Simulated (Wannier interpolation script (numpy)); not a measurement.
# How PtAu turns charge current into spin current

PtAu (space group P6̄m2, No. 187), with a = 2.799 Å and c = 4.837 Å. Bands with spin–orbit coupling from PBE in Quantum ESPRESSO were turned into Wannier functions on 6 × 6 × 3 k-points and interpolated to 84 × 84 × 42 for the sum, with Fermi occupations at 300 K. σ^z_xy is the flow along x of spin along z, driven by a field along y. Values are in (ħ/e) S/cm and double in the other common unit, ħ/2e. Here x lies along a and z along c.

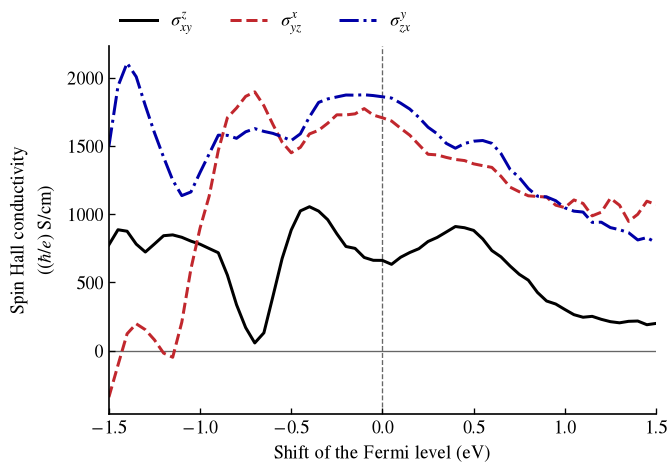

At the Fermi level the component σ^z_xy is 661 (ħ/e) S/cm. Moving the Fermi level by 0.1 eV either way leaves it at 632 to 684 (ħ/e) S/cm. σ^z_xy keeps its sign over the range shown. σ^z_xy lies farthest from zero at −0.40 eV, with 1050 (ħ/e) S/cm. The unnamed code, with its own potentials, gives 663 (ħ/e) S/cm for the same cell (σ^z_xy). Small kinks in the curve can come from the finite mesh. The other components shown are σ^x_yz = 1710 and σ^y_zx = 1860 (ħ/e) S/cm at the Fermi level, so the response depends on how spin and current lie to the crystal axes. The bands are held fixed while the Fermi level moves. What impurities add to the effect isn't part of this sum. Whether PtAu takes this structure at room conditions isn't tested here.

Unless a measurement is named, the values are calculated.

Measured cost of this study's runs, whether or not they are used above (PBE, spin-orbit, PtAu, 2 atoms, cutoff 966 eV), on shared hosts:

| program | run | k-mesh | hardware | wall time |
| --- | --- | --- | --- | --- |
| Quantum ESPRESSO's pw.x | SCF | 6×6×4 | 2 MPI ranks of Arm Neoverse V2 | 37 s |
| Quantum ESPRESSO's pw.x | states at fixed density | 6×6×3 | 2 MPI ranks of Arm Neoverse V2 | 5.3 min |
| Wannier interpolation script | sums over meshes up to 84×84×42 | 6×6×3 | 2 threads of Arm Neoverse V2 | 72 s |

Each time is that of one step. Some steps read the files of earlier runs, which need not all be listed here.
